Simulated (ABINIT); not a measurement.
## Bi$_{2}$Te$_{2}$Se: band-structure run (part 1 of 4)

System: Bi$_{2}$Te$_{2}$Se (R-3m, 5 atoms in the cell).
Method: Kohn-Sham DFT of a periodic cell, r2SCAN, JTH PAW PBE v2.0, no spin polarisation (ABINIT 10.8.3).

The structure derives from a Materials Project entry.

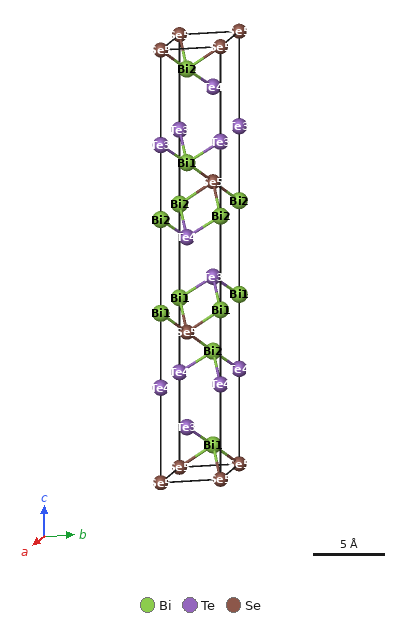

Fig. 1: The structure as given in the input (ball-and-stick view of the cell 3 times as large as that of the calculation, set on its symmetry axes, seen slightly off an axis; atoms are numbered from 1 in the order of the input). An atom can appear more than once, as a periodic image. Near neighbours in the periodic cell (some may lie outside the picture): Bi has 3 Se at 3.11 Å and 3 Te at 3.05 Å; Te has 3 Bi at 3.05 Å; Se has 6 Bi at 3.11 Å.

The input:
```
ndtset 2

pp_dirpath "./"
pseudos "Bi.GGA_PBE-JTH.xml, Te.GGA_PBE-JTH.xml, Se.GGA_PBE-JTH.xml"

acell 3*1.0 Angstrom
rprim
     2.1609687617     1.2476358963    10.5855712543
    -2.1609687617     1.2476358963    10.5855712543
     0.0000000000    -2.4952717926    10.5855712543
ntypat 3
znucl 83 52 34
natom 5
typat 1 1 2 2 3
xred
     0.3917212400     0.3917212400     0.3917212400
     0.6082787600     0.6082787600     0.6082787600
     0.7804048700     0.7804048700     0.7804048700
     0.2195951300     0.2195951300     0.2195951300
     0.0000000000     0.0000000000     0.0000000000

ecut 26.0
pawecutdg 48.0

ixc -497498
usekden 1
pawxcdev 0

occopt 3
tsmear 0.05 eV

nstep 100

iomode 3
prtwf 0
prteig 0
prtebands 0
enunit 1
prtden1 1
prtkden1 1

kptopt1 1
ngkpt1 6 6 6
nshiftk1 1
shiftk1 0.0 0.0 0.0
nband1 29
tolvrs1 1.0e-7

iscf2 -2
getden2 1
getkden2 1
nband2 35
nbdbuf2 4
tolwfr2 1.0e-11
kptopt2 -2
ndivsm2 8
prteig2 1
kptbounds2
     0.0000000000     0.0000000000     0.0000000000
     0.5000000000     0.0000000000     0.0000000000
     0.5000000000     0.1759276236    -0.1759276236
```

Run on 4 threads of Intel Xeon (Granite Rapids), 128 GiB of memory available, shared host.

Launch command:
```bash
mpirun --bind-to none -np 4 abinit run.abi > log 2>&1
```

Output:
```
.Version 10.8.3 of ABINIT
 DATASET    1 : space group R-3 m (#166); Bravais hR (rhombohedral)
================================================================================
 Values of the parameters that define the memory need for DATASET  1.
     intxc =       0    ionmov =       0      iscf =      17    lmnmax =      18
     lnmax =       6     mgfft =      96  mpssoang =       3    mqgrid =    3001
     natom =       5  nloc_mem =       2    nspden =       1   nspinor =       1
    nsppol =       1      nsym =      12    n1xccc =       1    ntypat =       3
    occopt =       3   xclevel =       2
       mpw =        7351          nfft =      884736          nkpt =          32
Pmy_natom=         2
 PAW method is used; the additional fine FFT grid is defined by:
   mgfftf=       135    nfftf =   2460375
================================================================================
================================================================================

 DATASET    2 : space group R-3 m (#166); Bravais hR (rhombohedral)
================================================================================
 Values of the parameters that define the memory need for DATASET  2.
     intxc =       0    ionmov =       0      iscf =      -2    lmnmax =      18
     lnmax =       6     mgfft =      96  mpssoang =       3    mqgrid =    3001
     natom =       5  nloc_mem =       2    nspden =       1   nspinor =       1
    nsppol =       1      nsym =      12    n1xccc =       1    ntypat =       3
    occopt =       3   xclevel =       2
       mpw =        7345          nfft =      884736          nkpt =          22
Pmy_natom=         2
 PAW method is used; the additional fine FFT grid is defined by:
   mgfftf=       135    nfftf =   2460375
================================================================================
================================================================================

--------------------------------------------------------------------------------
------------- Echo of variables that govern the present computation ------------
--------------------------------------------------------------------------------
 -outvars: echo values of preprocessed input variables --------
            acell      1.8897261259E+00  1.8897261259E+00  1.8897261259E+00 Bohr
              amu      2.08980370E+02  1.27600000E+02  7.89600000E+01
             ecut      2.60000000E+01 Hartree
           enunit           1
           getden1          0
           getden2          1
          getkden1          0
          getkden2          1
             iscf1         17
             iscf2         -2
              ixc     -497498
           jdtset        1    2
           kptopt1          1
           kptopt2         -2
         kptrlatt        6    0    0      0    6    0      0    0    6
          kptrlen1     4.90036695E+01
          kptrlen2     3.00000000E+01
            natom           5
            nband1         29
            nband2         35
           nbdbuf1          0
           nbdbuf2          4
           ndtset           2
           ndivsm1          0
           ndivsm2          8
            ngfft          96      96      96
          ngfftdg         135     135     135
             nkpt1         32
             nkpt2         22
            nstep         100
             nsym          12
           ntypat           3
           occopt           3
        pawecutdg      4.80000000E+01 Hartree
         pawxcdev           0
        prtebands           0
           prteig1          0
           prteig2          1
          prtkden           1
            prtwf           0
            rprim      2.1609687617E+00  1.2476358963E+00  1.0585571254E+01
                      -2.1609687617E+00  1.2476358963E+00  1.0585571254E+01
                       0.0000000000E+00 -2.4952717926E+00  1.0585571254E+01
           shiftk1     0.00000000E+00  0.00000000E+00  0.00000000E+00
           shiftk2     5.00000000E-01  5.00000000E-01  5.00000000E-01
          spgroup         166
           tolvrs1     1.00000000E-07
           tolvrs2     0.00000000E+00
           tolwfr1     0.00000000E+00
           tolwfr2     1.00000000E-11
           tsmear      1.83746611E-03 Hartree
            typat      1  1  2  2  3
          usekden           1
           useylm           1
           xangst     -3.0021488230E-17  5.6979860219E-17  1.2439779294E+01
                      -8.5022537334E-17  3.9506619240E-17  1.9316934469E+01
                      -5.4570836874E-17  5.8333924387E-17  2.4783094076E+01
                      -7.8650140805E-18  1.0119595065E-16  6.9736196871E+00
                       0.0000000000E+00  0.0000000000E+00  0.0000000000E+00
            xcart     -5.6732390648E-17  1.0767633051E-16  2.3507775932E+01
                      -1.6066931009E-16  7.4656690525E-17  3.6503715739E+01
                      -1.0312393615E-16  1.1023514094E-16  4.6833260356E+01
                      -1.4862722588E-17  1.9123263177E-16  1.3178231315E+01
                       0.0000000000E+00  0.0000000000E+00  0.0000000000E+00
             xred      3.9172124000E-01  3.9172124000E-01  3.9172124000E-01
                       6.0827876000E-01  6.0827876000E-01  6.0827876000E-01
                       7.8040487000E-01  7.8040487000E-01  7.8040487000E-01
                       2.1959513000E-01  2.1959513000E-01  2.1959513000E-01
                       0.0000000000E+00  0.0000000000E+00  0.0000000000E+00
            znucl       83.00000   52.00000   34.00000

================================================================================

 chkinp: Checking input parameters for consistency, jdtset=   1.

 chkinp: Checking input parameters for consistency, jdtset=   2.

================================================================================
== DATASET  1 ==================================================================

--- !DatasetInfo
iteration_state: {dtset: 1, }
dimensions: {natom: 5, nkpt: 32, mband: 29, nsppol: 1, nspinor: 1, nspden: 1, mpw: 7351, }
cutoff_energies: {ecut:  26.0, pawecutdg:  48.0, }
electrons: {nelect:   4.80000000E+01, charge:   0.00000000E+00, occopt:   3.00000000E+00, tsmear:   1.83746611E-03, }
meta: {optdriver: 0, ionmov: 0, optcell: 0, iscf: 17, paral_kgb: 0, }
...

 Real(R)+Recip(G) space primitive vectors, cartesian coordinates (Bohr,Bohr^-1):
 R(1)=  4.0836391  2.3576901 20.0038306  G(1)=  0.1224398  0.0706907  0.0166635
 R(2)= -4.0836391  2.3576901 20.0038306  G(2)= -0.1224398  0.0706907  0.0166635
 R(3)=  0.0000000 -4.7153803 20.0038306  G(3)=  0.0000000 -0.1413813  0.0166635
 Unit cell volume ucvol=  1.1555760E+03 bohr^3
 Angles (23,13,12)=  2.29215596E+01  2.29215596E+01  2.29215596E+01 degrees

 Coarse grid specifications (used for wave-functions):

 getcut: wavevector=  0.0000  0.0000  0.0000  ngfft=  96  96  96
         ecut(hartree)=     26.000   => boxcut(ratio)=   2.03517

 Fine grid specifications (used for densities):

 getcut: wavevector=  0.0000  0.0000  0.0000  ngfft= 135 135 135
         ecut(hartree)=     48.000   => boxcut(ratio)=   2.09074

--- Pseudopotential description ------------------------------------------------
- pspini: atom type   1  psp file is ./Bi.GGA_PBE-JTH.xml
 Pseudopotential format is: paw10
 basis_size (lnmax)=  6 (lmn_size= 18), orbitals=   0   0   1   1   2   2
 Spheres core radius: rc_sph= 2.41230754
 Shapefunction is BESSEL type: shapef(r,l)=aa(1,l)*jl(q(1,l)*r)+aa(2,l)*jl(q(2,l)*r)
 Radius for shape functions =  2.20555141
 Compensation charge density is not taken into account in XC energy/potential

- pspini: atom type   2  psp file is ./Te.GGA_PBE-JTH.xml
 Pseudopotential format is: paw10
 basis_size (lnmax)=  4 (lmn_size=  8), orbitals=   0   0   1   1
 Spheres core radius: rc_sph= 2.31107438
 Shapefunction is SIN type: shapef(r)=[sin(pi*r/rshp)/(pi*r/rshp)]**2
 Radius for shape functions =  2.10488624
 Compensation charge density is not taken into account in XC energy/potential

- pspini: atom type   3  psp file is ./Se.GGA_PBE-JTH.xml
 Pseudopotential format is: paw10
 basis_size (lnmax)=  4 (lmn_size=  8), orbitals=   0   0   1   1
 Spheres core radius: rc_sph= 2.21132333
 Shapefunction is BESSEL type: shapef(r,l)=aa(1,l)*jl(q(1,l)*r)+aa(2,l)*jl(q(2,l)*r)
 Radius for shape functions =  2.00656599
 Compensation charge density is not taken into account in XC energy/potential

   1.47577036E+04                                ecore*ucvol(ha*bohr**3)
--------------------------------------------------------------------------------

================================================================================

--- !BeginCycle
iteration_state: {dtset: 1, }
solver: {iscf: 17, nstep: 100, nline: 4, wfoptalg: 10, }
tolerances: {tolvrs: 1.00E-07, }
...

     iter   Etot(hartree)      deltaE(h)  residm     nres2
 ETOT  1  -2.9120882461116    -2.912E+00 3.108E+00 1.176E+02
 ETOT  2  -7.9841570425668    -5.072E+00 2.392E-01 1.573E+02
 ETOT  3  -7.8922563701406     9.190E-02 4.602E-02 4.719E+01
 ETOT  4  -7.8726172100737     1.964E-02 1.684E-02 1.082E+01
 ETOT  5  -7.8702784329911     2.339E-03 3.907E-03 2.570E+00
 ETOT  6  -7.8698256803987     4.528E-04 1.266E-03 1.459E-01
 ETOT  7  -7.8700477207154    -2.220E-04 1.851E-03 3.731E-02
 ETOT  8  -7.8700878982950    -4.018E-05 8.816E-04 1.252E-02
 ETOT  9  -7.8700867471784     1.151E-06 8.432E-04 1.295E-03
 ETOT 10  -7.8700876865292    -9.394E-07 9.472E-04 3.729E-04
 ETOT 11  -7.8700878163385    -1.298E-07 3.452E-04 8.984E-05
 ETOT 12  -7.8700878382728    -2.193E-08 6.168E-04 8.468E-06
 ETOT 13  -7.8700878419793    -3.706E-09 1.842E-04 3.029E-06
 ETOT 14  -7.8700878421740    -1.948E-10 3.116E-04 2.013E-07
 ETOT 15  -7.8700878423537    -1.797E-10 1.000E-04 1.222E-07
 ETOT 16  -7.8700878422609     9.280E-11 1.398E-04 1.360E-08

 At SCF step   16       nres2   =  1.36E-08 < tolvrs=  1.00E-07 =>converged.

Result for kinetic energy density :

--------------------------------------------------------------------------------
 Total kinetic energy density [Ha/Bohr^3]
)     Maximum=    2.2015E-01  at reduced coord.    0.0000    0.0000    0.0000
)     Minimum=    4.1452E-04  at reduced coord.    0.5037    0.4963    0.4963
   Integrated=    1.7414E+01
--------------------------------------------------------------------------------

 Cartesian components of stress tensor (hartree/bohr^3)
  sigma(1 1)=  4.29542897E-06  sigma(3 2)=  0.00000000E+00
  sigma(2 2)=  4.29542858E-06  sigma(3 1)=  0.00000000E+00
  sigma(3 3)=  6.43012659E-06  sigma(2 1)=  0.00000000E+00

--- !ResultsGS
iteration_state: {dtset: 1, }
comment   : Summary of ground state results
lattice_vectors:
- [  4.0836391,   2.3576901,  20.0038306, ]
- [ -4.0836391,   2.3576901,  20.0038306, ]
- [  0.0000000,  -4.7153803,  20.0038306, ]
lattice_lengths: [  20.55208,   20.55208,   20.55208, ]
lattice_angles: [ 22.922,  22.922,  22.922, ] # degrees, (23, 13, 12)
lattice_volume:   1.1555760E+03
convergence: {deltae:  9.280E-11, res2:  1.360E-08, residm:  1.398E-04, diffor: null, }
etotal    :  -7.87008784E+00
entropy   :   0.00000000E+00
fermie    :  -1.95856591E-02
cartesian_stress_tensor: # hartree/bohr^3
- [  4.29542897E-06,   0.00000000E+00,   0.00000000E+00, ]
- [  0.00000000E+00,   4.29542858E-06,   0.00000000E+00, ]
- [  0.00000000E+00,   0.00000000E+00,   6.43012659E-06, ]
pressure_GPa:  -1.4731E-01
xred      :
- [  3.9172E-01,   3.9172E-01,   3.9172E-01, Bi]
- [  6.0828E-01,   6.0828E-01,   6.0828E-01, Bi]
- [  7.8040E-01,   7.8040E-01,   7.8040E-01, Te]
- [  2.1960E-01,   2.1960E-01,   2.1960E-01, Te]
- [  0.0000E+00,   0.0000E+00,   0.0000E+00, Se]
cartesian_forces: # hartree/bohr
- [  1.44874441E-19,   2.16311474E-19,   6.87141516E-04, ]
- [ -1.44874441E-19,  -2.16311474E-19,  -6.87141516E-04, ]
- [ -1.15891435E-20,   2.09793126E-20,  -2.51164639E-04, ]
- [  1.15891435E-20,  -2.09793126E-20,   2.51164639E-04, ]
- [ -0.00000000E+00,  -0.00000000E+00,  -0.00000000E+00, ]
force_length_stats: {min:   0.00000000E+00, max:   6.87141516E-04, mean:   3.75322462E-04, }
...

 Integrated electronic density in atomic spheres:
 ------------------------------------------------
 Atom  Sphere_radius  Integrated_density
    1        2.41231         12.05511582
    2        2.41231         12.05511582
    3        2.31107          3.09851379
    4        2.31107          3.09851379
    5        2.21132          3.92767426

================================================================================

 ----iterations are completed or convergence reached----

 Mean square residual over all n,k,spin=   42.631E-08; max=  13.979E-05
 reduced coordinates (array xred) for    5 atoms
       0.391721240000      0.391721240000      0.391721240000
       0.608278760000      0.608278760000      0.608278760000
       0.780404870000      0.780404870000      0.780404870000
       0.219595130000      0.219595130000      0.219595130000
       0.000000000000      0.000000000000      0.000000000000
 rms dE/dt=  9.2559E-03; max dE/dt=  1.3745E-02; dE/dt below (all hartree)
    1      -0.013745462464     -0.013745462464     -0.013745462464
    2       0.013745462464      0.013745462464      0.013745462464
    3       0.005024254889      0.005024254889      0.005024254889
    4      -0.005024254889     -0.005024254889     -0.005024254889
    5       0.000000000000      0.000000000000      0.000000000000

 cartesian coordinates (angstrom) at end:
    1     -0.00000000000000     0.00000000000000    12.43977929352826
    2     -0.00000000000000     0.00000000000000    19.31693446937175
    3     -0.00000000000000     0.00000000000000    24.78309407576318
    4     -0.00000000000000     0.00000000000000     6.97361968713681
    5      0.00000000000000     0.00000000000000     0.00000000000000

 cartesian forces (hartree/bohr) at end:
    1      0.00000000000000     0.00000000000000     0.00068714151645
    2     -0.00000000000000    -0.00000000000000    -0.00068714151645
    3     -0.00000000000000     0.00000000000000    -0.00025116463944
    4      0.00000000000000    -0.00000000000000     0.00025116463944
    5     -0.00000000000000    -0.00000000000000    -0.00000000000000
 frms,max,avg= 2.6714469E-04 6.8714152E-04   0.000E+00  0.000E+00  0.000E+00 h/b

 cartesian forces (eV/Angstrom) at end:
    1      0.00000000000000     0.00000000000000     0.03533423744859
    2     -0.00000000000000    -0.00000000000000    -0.03533423744859
    3     -0.00000000000000     0.00000000000000    -0.01291540504571
    4      0.00000000000000    -0.00000000000000     0.01291540504571
    5     -0.00000000000000    -0.00000000000000    -0.00000000000000
 frms,max,avg= 1.3737132E-02 3.5334237E-02   0.000E+00  0.000E+00  0.000E+00 e/A
 length scales=  1.889726125908  1.889726125908  1.889726125908 bohr
              =  1.000000000000  1.000000000000  1.000000000000 angstroms
 Fermi (or HOMO) energy (eV) =  -0.53295   Average Vxc (eV)=  -9.29321
 Eigenvalues (   eV  ) for nkpt=  32  k points:
 kpt#   1, nband= 29, wtk=  0.00463, kpt=  0.0000  0.0000  0.0000 (reduced coord)
 -24.57377  -24.57377  -24.57127  -24.57127  -24.56295  -24.56109  -24.55917  -24.55917
 -24.55495  -24.55495  -14.99973  -13.76743  -12.88210   -9.79405   -9.30461   -2.78407
  -2.78407   -2.76257   -2.69178   -2.02855   -2.02855   -1.62691   -1.62691   -0.90613
  -0.17832    0.59983    0.59983    1.54634    1.82787
 prteigrs : prtvol=0 or 1, do not print more k-points.

--- !EnergyTerms
iteration_state     : {dtset: 1, }
comment             : Components of total free energy in Hartree
kinetic             :  1.74143960887155E+01
hartree             :  6.31251220815288E+01
xc                  : -1.85759740033034E+01
Ewald energy        : -1.04452884919556E+02
psp_core            :  1.27708640326082E+01
local_psp           : -1.80899825115888E+02
PAW spherical_terms :  2.02748214735383E+02
internal            : -7.87008710051147E+00
'-kT*entropy'       : -3.45635370594155E-07
total_energy        : -7.87008744614684E+00
total_energy_eV     : -2.14155989286748E+02
...

--- !EnergyTermsDC
iteration_state     : {dtset: 1, }
comment             : '"Double-counting" decomposition of free energy'
band_energy         : -2.45968379829638E+01
Ewald energy        : -1.04452884919556E+02
psp_core            :  1.27708640326082E+01
xc_dc               : -6.60209503982291E+01
PAW spherical_terms :  1.74429721771515E+02
internal            : -7.87008749662557E+00
'-kT*entropy'       : -3.45635370594155E-07
total_energy_dc     : -7.87008784226094E+00
total_energy_dc_eV  : -2.14156000065562E+02
...

--- !EnergyTermsWithPAWCore
iteration_state     : {dtset: 1, }
comment             : 'Components of total free energy, including PAW core contributions'
Total energy        : -5.90837285460620E+04
Total energy DC     : -5.90837285464581E+04
Total energy (eV)   : -1.60775015831959E+06
Total energy DC (eV): -1.60775015833037E+06
...
```

Timing: the r2SCAN band structure behind this (5 atoms in its input) took 29 min (wall time) on 4 MPI ranks of Intel Xeon 6975P-C (Granite Rapids). The machine was shared with other jobs.
